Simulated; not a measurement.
# How the lattice of CaF₂ takes up heat

Fluorite (CaF₂, space group Fm3̄m, No. 225), a = 5.439 Å. The phonons behind the curve were computed with r²SCAN from displaced atoms in supercells that cover a 6 × 6 × 6 mesh of wavevectors (a plane-wave cutoff of 500 eV and 6 × 6 × 6 k-points for the unit cell), at the computed lattice constants.

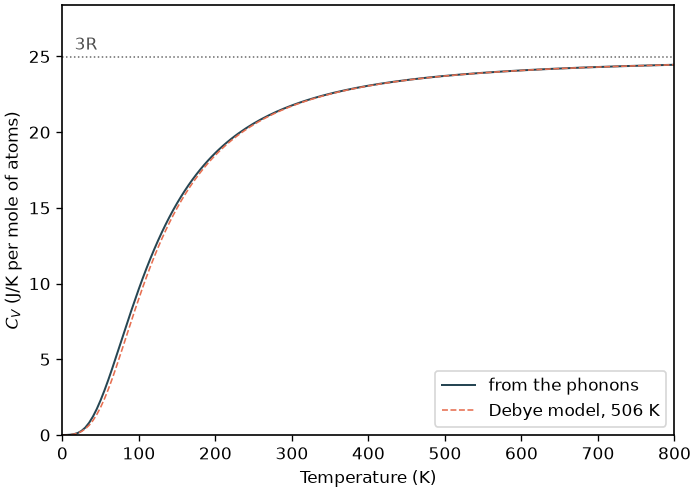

At 300 K the heat capacity is 21.8 J/K per mole of atoms, 87 % of the classical 3R = 24.9. It passes half of the classical value at 122 K. The highest phonon frequency is 476 cm⁻¹, which corresponds to 684 K: far below that temperature the stiffest modes are hardly excited. The dashed line is a Debye model with 506 K, taken from the second moment of the spectrum. It departs most near 80 K, where it is 0.7 J/K lower than the sum over the computed modes. All of this is harmonic, at constant volume.

Cost of the run (finite-displacement phonons and thermal conductivity, r2SCAN, CaF2, 3 atoms in the unit cell, k-mesh 6×6×6, cutoff 500 eV, q-mesh 6×6×6, third-order supercell 3×3×3, dense mesh 19×19×19): 9.1 min of wall time on 1 × NVIDIA GB200 with 18 threads of Arm Neoverse V2, shared host.
